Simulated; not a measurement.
Run report: C2H8OSi, geometry relaxation

The run: geometry relaxation of C2H8OSi. Method and program: RKS PBE0-D4/def2-SVP.

The input holds or restrains some coordinates. Forces given for the steps count only the free coordinates. Figures and captions count atoms from 1; the log counts them from 0 in places.

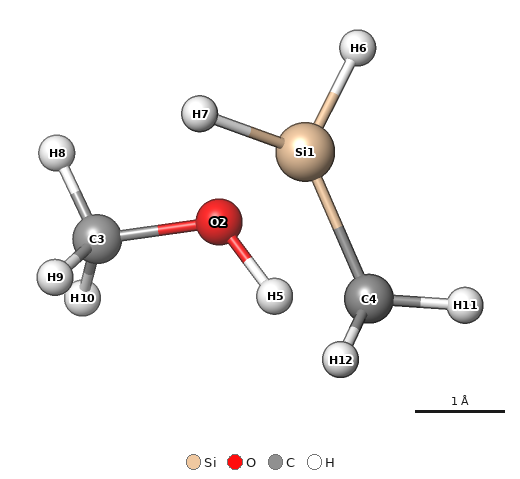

**Figure 1.** The starting structure (ball-and-stick view, seen at a tilt; atoms are numbered from 1 in the order of the input). Bond lengths as drawn: C–H 1.09 to 1.10 Å, C–O 1.40 Å, C–Si 1.80 Å, H–O 1.11 Å and H–Si 1.46 to 1.47 Å.

Key numbers:

| quantity | value |
| --- | --- |
| outcome | converged under the restraints of the input |
| total energy | −12113.1781 eV |
| mean-field energy | −12112.9991 eV |
| dispersion energy | −0.1790 eV |
| SCF solution under orbital rotations | stable |
| largest force (length of the vector) at the end, held atoms and coordinates included | 1.111 eV/Å |
| dipole moment | 1.81 D |
| hardware | 4 threads of Arm Neoverse V2, 23 GiB of memory available, shared host |
| wall time | 8.5 s (CPU time 28 s) |
| peak memory | 0.2 GiB |

Input file:
```yaml
crystal:
  periodic: [false, false, false]
  atoms:
    - {symbol: Si, position_ang: [-0.323900, 1.363100, 0.408900]}
    - {symbol: O, position_ang: [-0.448900, -0.759600, 0.189200]}
    - {symbol: C, position_ang: [0.462100, -1.722300, 0.638400]}
    - {symbol: C, position_ang: [-0.286800, 1.246500, -1.388000]}
    - {symbol: H, position_ang: [-0.371500, -0.367700, -0.849200]}
    - {symbol: H, position_ang: [-1.530300, 1.538300, 1.207200]}
    - {symbol: H, position_ang: [0.833300, 1.424400, 1.306500]}
    - {symbol: H, position_ang: [0.328000, -1.846400, 1.714400]}
    - {symbol: H, position_ang: [1.494900, -1.414600, 0.443000]}
    - {symbol: H, position_ang: [0.274200, -2.679000, 0.144700]}
    - {symbol: H, position_ang: [-1.088700, 1.735700, -1.937000]}
    - {symbol: H, position_ang: [0.657700, 1.481600, -1.877900]}
basis:
  gaussian: {orbitals: def2-SVP}
hamiltonian: {xc: pbe0, dispersion: d4}
relax: {f_tol: 0.04, max_steps: 150, escape_saddle: false, constraints: [{distance: [1, 4]}, {distance: [0, 1]}, {distance: [3, 4]}]}
```

Launched with:
```bash
dft run in.yaml --threads 4 --pin off --events-out ev --progress --plain --max-ram 9574MiB
```

What the program printed:
```
Functional definition: PBE0
  name "PBE0"
  cite "Adamo & Barone, J. Chem. Phys. 110, 6158 (1999) doi:10.1063/1.478522"
  cite "Perdew, Burke & Ernzerhof, Phys. Rev. Lett. 77, 3865 (1996) doi:10.1103/PhysRevLett.77.3865"
  parent pbe
  parameter a = 0.25
  parameter kappa = 0.804
  parameter beta = 0.06672455060314922
  exchange = (1 - a)*pbe_x(kappa = kappa, mu = beta*pi^2/3) + a*exact_x
  correlation = pbe_c(beta = beta)
1083 factors; integrals over basis functions are off by at most 4.5e-4 eV
mean field evaluation 1: about -12104.9682 eV, gradient 5.7e1 eV
mean field evaluation 2: about -12090.9816 eV, gradient 8.3e1 eV
mean field evaluation 4: about -12112.8189 eV, gradient 3.9e0 eV
mean field evaluation 8: about -12112.8695 eV, gradient 1.4e-1 eV
mean field evaluation 16: about -12112.8695 eV, gradient 1.2e-5 eV
mean field -12112.86951055 eV, -445.1397441148 hartree, gradient 1.2e-5 eV, S^2 0.000000; 0 other end points of the search recorded, 0 dependent functions left out
the calculation of the forces begins
reference -12112.86953840 eV, -445.1397451382 hartree; 21, 21 occupied and 79, 79 virtual orbitals, 1083 factors
relax step   1: F+E_penalty+E_count = -12113.04934537 eV  Δ(F+E_penalty+E_count) = +0.000e0 eV  max|allowed force component| = 1.319e0 eV/Å  Δτ_max = 0.0000 Å  (26 SCF iters, accepted)
  distance O 1 - H 4 held at 1.112587 Å   reaction = +5.9955e-1 eV/Å
  distance Si 0 - O 1 held at 2.137697 Å   reaction = +1.3519e0 eV/Å
  distance C 3 - H 4 held at 1.703855 Å   reaction = +4.8203e-2 eV/Å
these checks for a lower state are left out or cut short: starts, cluster_reference, orbital_swaps, neighbouring_geometries, increment
1083 factors; integrals over basis functions are off by at most 4.3e-4 eV
mean field -12112.95725007 eV, -445.1429684828 hartree, gradient 2.2e-5 eV, S^2 0.000000; 0 other end points of the search recorded, 0 dependent functions left out
the calculation of the forces begins
reference -12112.95727832 eV, -445.1429695210 hartree; 21, 21 occupied and 79, 79 virtual orbitals, 1083 factors
relax step   2: F+E_penalty+E_count = -12113.13184419 eV  Δ(F+E_penalty+E_count) = -8.250e-2 eV  max|allowed force component| = 6.544e-1 eV/Å  Δτ_max = 0.1277 Å  (28 SCF iters, accepted)
  distance O 1 - H 4 held at 1.112587 Å   reaction = +3.1258e-1 eV/Å
  distance Si 0 - O 1 held at 2.137697 Å   reaction = +1.0201e0 eV/Å
  distance C 3 - H 4 held at 1.703855 Å   reaction = -1.6806e-1 eV/Å
these checks for a lower state are left out or cut short: starts, cluster_reference, orbital_swaps, neighbouring_geometries, increment
1083 factors; integrals over basis functions are off by at most 4.3e-4 eV
mean field -12112.99041754 eV, -445.1441873648 hartree, gradient 7.6e-5 eV, S^2 0.000000; 0 other end points of the search recorded, 0 dependent functions left out
the calculation of the forces begins
reference -12112.99044567 eV, -445.1441883984 hartree; 21, 21 occupied and 79, 79 virtual orbitals, 1083 factors
relax step   3: F+E_penalty+E_count = -12113.16758467 eV  Δ(F+E_penalty+E_count) = -3.574e-2 eV  max|allowed force component| = 1.768e-1 eV/Å  Δτ_max = 0.0605 Å  (26 SCF iters, accepted)
  distance O 1 - H 4 held at 1.112587 Å   reaction = +3.5877e-1 eV/Å
  distance Si 0 - O 1 held at 2.137697 Å   reaction = +9.4837e-1 eV/Å
  distance C 3 - H 4 held at 1.703855 Å   reaction = -2.3248e-1 eV/Å
these checks for a lower state are left out or cut short: starts, cluster_reference, orbital_swaps, neighbouring_geometries, increment
1083 factors; integrals over basis functions are off by at most 4.3e-4 eV
mean field evaluation 32: about -12112.9947 eV, gradient 1.8e-5 eV
mean field -12112.99471594 eV, -445.1443453280 hartree, gradient 7.7e-5 eV, S^2 0.000000; 0 other end points of the search recorded, 0 dependent functions left out
the calculation of the forces begins
reference -12112.99474401 eV, -445.1443463597 hartree; 21, 21 occupied and 79, 79 virtual orbitals, 1083 factors
relax step   4: F+E_penalty+E_count = -12113.17249678 eV  Δ(F+E_penalty+E_count) = -4.912e-3 eV  max|allowed force component| = 9.767e-2 eV/Å  Δτ_max = 0.0254 Å  (26 SCF iters, accepted)
  distance O 1 - H 4 held at 1.112587 Å   reaction = +4.1604e-1 eV/Å
  distance Si 0 - O 1 held at 2.137697 Å   reaction = +8.9932e-1 eV/Å
  distance C 3 - H 4 held at 1.703855 Å   reaction = -1.9938e-1 eV/Å
these checks for a lower state are left out or cut short: starts, cluster_reference, orbital_swaps, neighbouring_geometries, increment
1083 factors; integrals over basis functions are off by at most 4.2e-4 eV
mean field -12112.99716235 eV, -445.1444352321 hartree, gradient 7.6e-5 eV, S^2 0.000000; 0 other end points of the search recorded, 0 dependent functions left out
the calculation of the forces begins
reference -12112.99719036 eV, -445.1444362612 hartree; 21, 21 occupied and 79, 79 virtual orbitals, 1083 factors
relax step   5: F+E_penalty+E_count = -12113.17533518 eV  Δ(F+E_penalty+E_count) = -2.838e-3 eV  max|allowed force component| = 8.648e-2 eV/Å  Δτ_max = 0.0326 Å  (26 SCF iters, accepted)
  distance O 1 - H 4 held at 1.112587 Å   reaction = +4.5970e-1 eV/Å
  distance Si 0 - O 1 held at 2.137697 Å   reaction = +8.5795e-1 eV/Å
  distance C 3 - H 4 held at 1.703855 Å   reaction = -1.5497e-1 eV/Å
these checks for a lower state are left out or cut short: starts, cluster_reference, orbital_swaps, neighbouring_geometries, increment
1083 factors; integrals over basis functions are off by at most 4.2e-4 eV
mean field -12112.99867413 eV, -445.1444907890 hartree, gradient 7.7e-5 eV, S^2 0.000000; 0 other end points of the search recorded, 0 dependent functions left out
the calculation of the forces begins
reference -12112.99870204 eV, -445.1444918145 hartree; 21, 21 occupied and 79, 79 virtual orbitals, 1083 factors
relax step   6: F+E_penalty+E_count = -12113.17725556 eV  Δ(F+E_penalty+E_count) = -1.920e-3 eV  max|allowed force component| = 7.766e-2 eV/Å  Δτ_max = 0.0420 Å  (25 SCF iters, accepted)
  distance O 1 - H 4 held at 1.112587 Å   reaction = +4.8289e-1 eV/Å
  distance Si 0 - O 1 held at 2.137697 Å   reaction = +8.3606e-1 eV/Å
  distance C 3 - H 4 held at 1.703855 Å   reaction = -1.2381e-1 eV/Å
these checks for a lower state are left out or cut short: starts, cluster_reference, orbital_swaps, neighbouring_geometries, increment
1083 factors; integrals over basis functions are off by at most 4.2e-4 eV
mean field -12112.99903097 eV, -445.1445039027 hartree, gradient 7.9e-5 eV, S^2 0.000000; 0 other end points of the search recorded, 0 dependent functions left out
the calculation of the forces begins
reference -12112.99905878 eV, -445.1445049246 hartree; 21, 21 occupied and 79, 79 virtual orbitals, 1083 factors
relax step   7: F+E_penalty+E_count = -12113.17805016 eV  Δ(F+E_penalty+E_count) = -7.946e-4 eV  max|allowed force component| = 3.440e-2 eV/Å  Δτ_max = 0.0338 Å  (26 SCF iters, accepted)
  distance O 1 - H 4 held at 1.112587 Å   reaction = +4.7255e-1 eV/Å
  distance Si 0 - O 1 held at 2.137697 Å   reaction = +8.5278e-1 eV/Å
  distance C 3 - H 4 held at 1.703855 Å   reaction = -1.4616e-1 eV/Å
1083 factors; integrals over basis functions are off by at most 4.2e-4 eV
mean field evaluation 64: about -12112.9990 eV, gradient 7.4e-5 eV
```

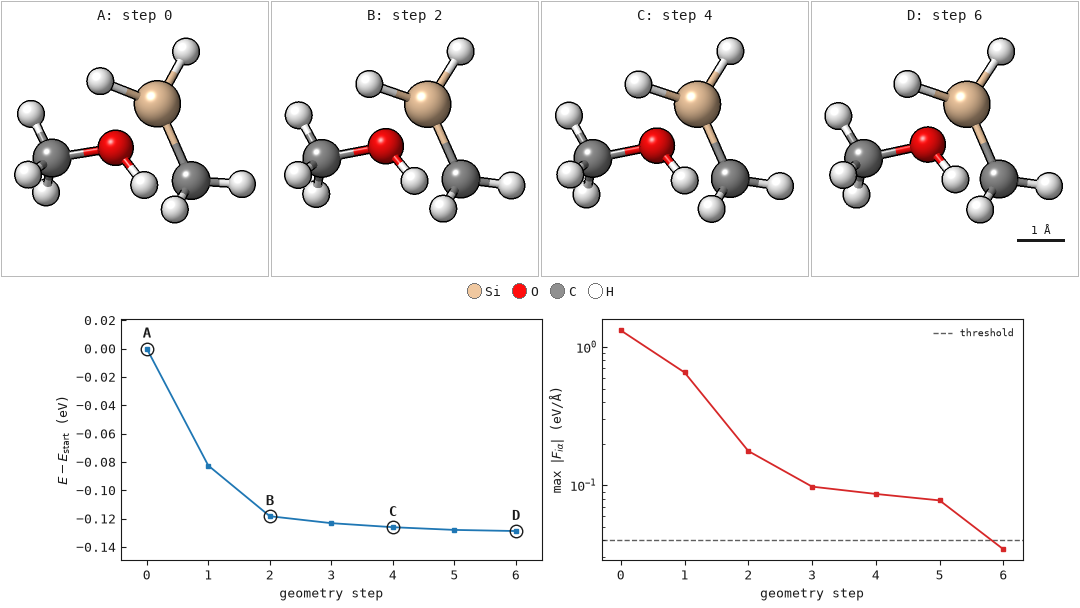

**Figure 2.** Frames of the restrained relaxation (ball-and-stick view, seen at a tilt) above the curves, on which the letters mark them (the first geometry is step 0 here and step 1 in the log).

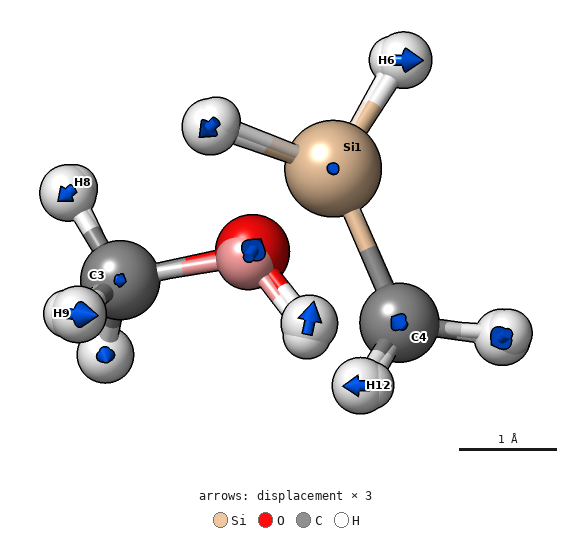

**Figure 3.** Start (faint) and end (solid) with the displacements as blue arrows, magnified 3 times (ball-and-stick view, seen at a tilt). The two geometries are laid on each other by the best rigid fit. The largest moves after the best rigid fit, 0.13 Å, are those of O2 and H9. By element the largest moves are H 0.13 Å, O 0.13 Å, C 0.07 Å, Si 0.03 Å. Distances before and after: Si1–C4 1.801 → 1.756 Å, Si1–H6 1.457 → 1.487 Å, Si1–H7 1.466 → 1.491 Å, C3–H9 1.095 → 1.106 Å. Among the angles that change: H11–C4–H12 108.4° → 113.8°, C3–O2–H5 119.8° → 114.8°, H6–Si1–H7 108.2° → 112.6°. After 6 geometry steps the energy has fallen by 0.129 eV. Largest force component: 1.3 eV/Å at the start, 0.034 eV/Å at the end. (Atoms are counted from 1 in the order of the input.)

```
mean field -12112.99903097 eV, -445.1445039027 hartree, gradient 7.9e-5 eV, S^2 0.000000; 1 other end points of the search recorded, 0 dependent functions left out
the calculation of the forces begins
reference -12112.99905878 eV, -445.1445049246 hartree; 21, 21 occupied and 79, 79 virtual orbitals, 1083 factors
Total energy: -12113.17807797 eV, -445.1510837584 hartree
Atom 0 at    -0.331955     1.330723     0.407291 Å, force    -0.127098    -0.846573    -0.059759 eV/Å
Atom 1 at    -0.564317    -0.787934     0.242831 Å, force     0.160873     1.041413    -0.353521 eV/Å
Atom 2 at     0.453079    -1.689637     0.613667 Å, force    -0.003218    -0.007398    -0.011383 eV/Å
Atom 3 at    -0.233210     1.274406    -1.344861 Å, force     0.038944     0.131806    -0.042296 eV/Å
Atom 4 at    -0.425682    -0.311752    -0.753102 Å, force    -0.071842    -0.341858     0.478019 eV/Å
Atom 5 at    -1.584819     1.623191     1.152640 Å, force     0.009663     0.011643     0.004069 eV/Å
Atom 6 at     0.872314     1.340935     1.285956 Å, force     0.011455    -0.000135    -0.000355 eV/Å
Atom 7 at     0.396794    -1.875560     1.696255 Å, force    -0.001406     0.003952     0.002514 eV/Å
Atom 8 at     1.462288    -1.303755     0.378147 Å, force    -0.000494     0.001184    -0.006178 eV/Å
Atom 9 at     0.313388    -2.650802     0.093453 Å, force     0.004142     0.003298     0.001254 eV/Å
Atom 10 at    -1.091236     1.614725    -1.934875 Å, force    -0.014847     0.011180    -0.029440 eV/Å
Atom 11 at     0.733455     1.435461    -1.837200 Å, force    -0.006173    -0.008513     0.017076 eV/Å
Dipole moment:     0.217626    -0.167558     0.256842 e Å
```

Trajectory as extended XYZ (Å, eV, eV/Å), 7 frames, from step=1 to step=7:
```
12
Properties=species:S:1:pos:R:3:forces:R:3 step=1 energy=-12113.04934
Si   -0.3239    1.3631    0.4089   -0.0749  -1.6088  -1.4581
O    -0.4489   -0.7596    0.1892   -0.2505   1.1724  -0.4167
C     0.4621   -1.7223    0.6384   -0.0197   0.2104  -0.0818
C    -0.2868    1.2465   -1.3880    0.0965   0.3673   0.7181
H    -0.3715   -0.3677   -0.8492   -0.0405   0.1115   0.8243
H    -1.5303    1.5383    1.2072   -0.5831   0.2085   0.2024
H     0.8333    1.4244    1.3065    0.5424   0.0018   0.1850
H     0.3280   -1.8464    1.7144    0.0263  -0.1351   0.2873
H     1.4949   -1.4146    0.4430    0.3821  -0.0158  -0.0118
H     0.2742   -2.6790    0.1447   -0.0413  -0.2883  -0.0938
H    -1.0887    1.7357   -1.9370   -0.4814  -0.0066  -0.1252
H     0.6577    1.4816   -1.8779    0.4441  -0.0174  -0.0296
12
Properties=species:S:1:pos:R:3:forces:R:3 step=2 energy=-12113.13184
Si   -0.3346    1.3396    0.3886   -0.0645  -0.7829  -0.5887
O    -0.4721   -0.7879    0.2324   -0.1120   1.3699  -0.2713
C     0.4655   -1.7538    0.6462    0.0043   0.1807  -0.0382
C    -0.2727    1.2918   -1.3948   -0.0884   0.2820   0.5911
H    -0.3594   -0.2843   -0.7533    0.0454  -0.5602   0.0616
H    -1.5734    1.6151    1.1563   -0.0756  -0.0404   0.0325
H     0.8707    1.4095    1.2573    0.0975  -0.0172   0.0018
H     0.3419   -1.9318    1.7238    0.0052  -0.0069   0.0272
H     1.5043   -1.4332    0.4615    0.0842   0.0009  -0.0134
H     0.2874   -2.7031    0.1206   -0.0163  -0.0429  -0.0520
H    -1.1370    1.6839   -1.9603    0.1157  -0.2195   0.1825
H     0.6796    1.5540   -1.8781    0.0044  -0.1635   0.0669
12
Properties=species:S:1:pos:R:3:forces:R:3 step=3 energy=-12113.16758
Si   -0.3372    1.3498    0.3982   -0.0552  -0.9190  -0.2193
O    -0.4853   -0.7755    0.2222   -0.0257   1.1186  -0.2560
C     0.4630   -1.7325    0.6340   -0.0211   0.0646  -0.0596
C    -0.2627    1.2954   -1.3629   -0.0504   0.2537  -0.0710
H    -0.3764   -0.3009   -0.7781    0.0505  -0.3446   0.4174
H    -1.5853    1.6126    1.1623    0.0029  -0.0127   0.0074
H     0.8777    1.4067    1.2605    0.0144  -0.0040   0.0035
H     0.3509   -1.9086    1.7143    0.0055   0.0106  -0.0128
H     1.5013   -1.4106    0.4369    0.0177   0.0141  -0.0054
H     0.2835   -2.6862    0.1128    0.0092  -0.0079  -0.0073
H    -1.1310    1.6463   -1.9468    0.1768  -0.1049   0.1290
H     0.7016    1.5035   -1.8532   -0.1247  -0.0684   0.0741
12
Properties=species:S:1:pos:R:3:forces:R:3 step=4 energy=-12113.17250
Si   -0.3356    1.3478    0.3998   -0.0818  -0.8996  -0.0722
O    -0.5005   -0.7759    0.2194    0.0572   1.0675  -0.2871
C     0.4586   -1.7222    0.6296   -0.0011   0.0211  -0.0461
C    -0.2604    1.2978   -1.3544    0.0331   0.1813  -0.1649
H    -0.3746   -0.3020   -0.7793   -0.0405  -0.3197   0.4839
H    -1.5834    1.6086    1.1668    0.0218   0.0014  -0.0039
H     0.8831    1.3987    1.2592   -0.0082  -0.0132  -0.0047
H     0.3486   -1.9022    1.7095    0.0077   0.0066  -0.0143
H     1.4938   -1.3870    0.4337   -0.0042   0.0075   0.0000
H     0.2918   -2.6773    0.1056    0.0123   0.0069   0.0054
H    -1.1269    1.6350   -1.9416    0.0977  -0.0521   0.0560
H     0.7055    1.4789   -1.8481   -0.0940  -0.0076   0.0479
12
Properties=species:S:1:pos:R:3:forces:R:3 step=5 energy=-12113.17533
Si   -0.3361    1.3445    0.4017   -0.0742  -0.8697   0.0158
O    -0.5213   -0.7779    0.2256    0.0802   1.0404  -0.3220
C     0.4550   -1.7115    0.6234    0.0162   0.0056  -0.0275
C    -0.2515    1.2952   -1.3485    0.0476   0.1113  -0.1346
H    -0.3882   -0.3020   -0.7713   -0.0469  -0.3315   0.5017
H    -1.5823    1.6118    1.1697    0.0236   0.0024  -0.0118
H     0.8844    1.3837    1.2606   -0.0236  -0.0060  -0.0126
H     0.3586   -1.8959    1.7039    0.0082   0.0036  -0.0115
H     1.4837   -1.3597    0.4189   -0.0191   0.0009   0.0001
H     0.2983   -2.6680    0.0983    0.0099   0.0170   0.0076
H    -1.1153    1.6123   -1.9435    0.0008   0.0147  -0.0131
H     0.7148    1.4676   -1.8387   -0.0227   0.0114   0.0079
12
Properties=species:S:1:pos:R:3:forces:R:3 step=6 energy=-12113.17726
Si   -0.3373    1.3359    0.4041   -0.0717  -0.8338   0.0108
O    -0.5482   -0.7845    0.2333    0.1352   1.0393  -0.3459
C     0.4519   -1.6988    0.6179    0.0297  -0.0017  -0.0088
C    -0.2437    1.2864   -1.3458    0.0355   0.0841  -0.0547
H    -0.4062   -0.3057   -0.7609   -0.0815  -0.3446   0.4817
H    -1.5802    1.6152    1.1719    0.0115   0.0063  -0.0136
H     0.8836    1.3627    1.2626   -0.0242  -0.0104  -0.0072
H     0.3734   -1.8871    1.6991    0.0060   0.0031  -0.0083
H     1.4704   -1.3239    0.4016   -0.0266  -0.0068   0.0023
H     0.3106   -2.6574    0.0927    0.0022   0.0157   0.0040
H    -1.0994    1.6079   -1.9465   -0.0535   0.0289  -0.0444
H     0.7252    1.4491   -1.8298    0.0374   0.0199  -0.0159
12
Properties=species:S:1:pos:R:3:forces:R:3 step=7 energy=-12113.17805
Si   -0.3320    1.3307    0.4073   -0.1271  -0.8466  -0.0598
O    -0.5643   -0.7879    0.2428    0.1609   1.0414  -0.3535
C     0.4531   -1.6896    0.6137   -0.0032  -0.0074  -0.0114
C    -0.2332    1.2744   -1.3449    0.0389   0.1318  -0.0423
H    -0.4257   -0.3118   -0.7531   -0.0718  -0.3419   0.4780
H    -1.5848    1.6232    1.1526    0.0097   0.0116   0.0041
H     0.8723    1.3409    1.2860    0.0115  -0.0001  -0.0004
H     0.3968   -1.8756    1.6963   -0.0014   0.0040   0.0025
H     1.4623   -1.3038    0.3781   -0.0005   0.0012  -0.0062
H     0.3134   -2.6508    0.0935    0.0041   0.0033   0.0013
H    -1.0912    1.6147   -1.9349   -0.0148   0.0112  -0.0294
H     0.7335    1.4355   -1.8372   -0.0062  -0.0085   0.0171
```

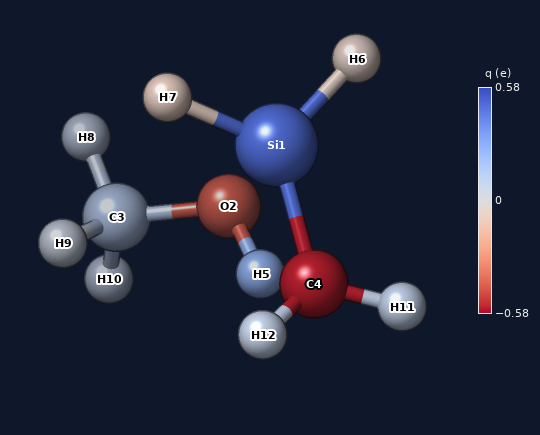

**Figure 4.** Mulliken charges, as the colour of each atom (ball-and-stick view, seen at a tilt; atoms are numbered from 1 in the order of the input). By element: Si +0.48, O −0.43, C −0.55 to +0.10 and H −0.07 to +0.23 e.
